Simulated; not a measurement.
System: KMnF3, space group Pm-3m.

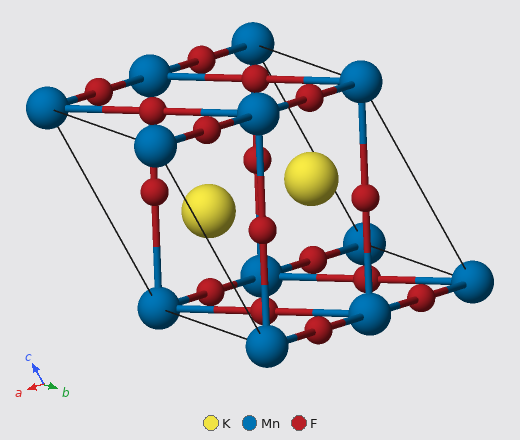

The structure (potassium yellow, manganese blue, fluorine red). Some periodic images of atoms are drawn too.

Symmetry: Pm-3m, No. 221, cubic system. Conventional cell: a = 4.189 Å, b = 4.189 Å, c = 4.189 Å, α = 90.00°, β = 90.00°, γ = 90.00°. Nearest to K lie 12 F at 2.96 Å. Nearest to Mn lie 6 F at 2.09 Å. Nearest to F lie 2 Mn at 2.09 Å and 4 K at 2.96 Å. Farther neighbours and most contacts between anions are not listed.

```
K Mn F
1.0
     8.37860    0.00000    0.00000
     4.18930    4.18930    0.00000
     4.18930    0.00000    4.18930
K Mn F
2 2 6
Direct
  0.75000 0.50000 0.50000
  0.25000 0.50000 0.50000
  0.00000 0.00000 0.00000
  0.50000 0.00000 0.00000
  0.25000 0.00000 0.00000
  0.75000 0.00000 0.00000
  0.75000 0.50000 0.00000
  0.25000 0.50000 0.00000
  0.75000 0.00000 0.50000
  0.25000 0.00000 0.50000
```

Method: PBE with U = 4 eV on Mn d; plane-wave spin-polarised DFT, collinear, PAW, self-consistent single point; PAW set soft_1. Run with cutoff 420 eV, 3×6×6 k-mesh, Fermi-Dirac occupations, smearing width 0.05 eV, search for lower states off, initial order antiferro q=(1/2,1/2,1/2) +-, supercell matrix ([2, 0, 0], [1, 1, 0], [1, 0, 1]), start orbitals matrices of the lowest run so far, PAW set soft 1, starting moments 0 0 4.5 -4.5 0 0 0 0 0 0 μB. Functional: PBE with U = 4 eV on Mn d. The cell is a database entry; whether it is the phase that this substance takes at low temperature was not checked, so the results belong to this structure alone. The program's own search for lower states was off in the run that this rests on.

**Question.** Predict the site moment.

Opposed moments of equal size cancel, so the cell has no net moment. Symmetry leaves 3 kinds of site among the 10 atoms, and equivalent atoms carry values of equal size. Of the site moment by atom, the largest in size is 4.20 μB, on Mn3.

Site moment by atom:

```
atom  site moment (μB)
  K1              0.00
  K2              0.00
 Mn3              4.20
 Mn4             -4.20
  F5              0.00
  F6              0.00
  F7              0.00
  F8              0.00
  F9              0.00
 F10              0.00
```

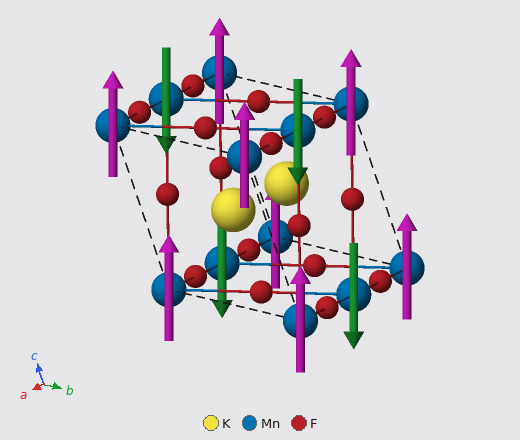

Site moment as arrows, the longest 4.20 μB. Up and down stand for the sign. Arrows give size and sign along the axis of quantisation, drawn up and down the page. The two directions have two colours.

Measured cost: 2.2 s on 4 threads of AMD EPYC 9R05 (Zen 5), shared host (SCF, PBE+U, spin-polarised, KMnF3, 10 atoms, k-mesh 3×6×6, cutoff 420 eV).

[Logs and program files are shortened in this print: banners, set-up blocks, solver, clock and traceback lines can be left out without a mark of their own.]

[Logs are printed without paths, hosts, clocks, repeated set-up lines and the standing remarks that a program may print on its own settings, such as how far it seeks lower states.]

[Hosts, paths, dates, database ids (printed as entryN), source tags and the programs' standing remarks are cut or masked in the printed files.]

[Where a cell is said to come from a database of computed structures, the database is the Materials Project.]
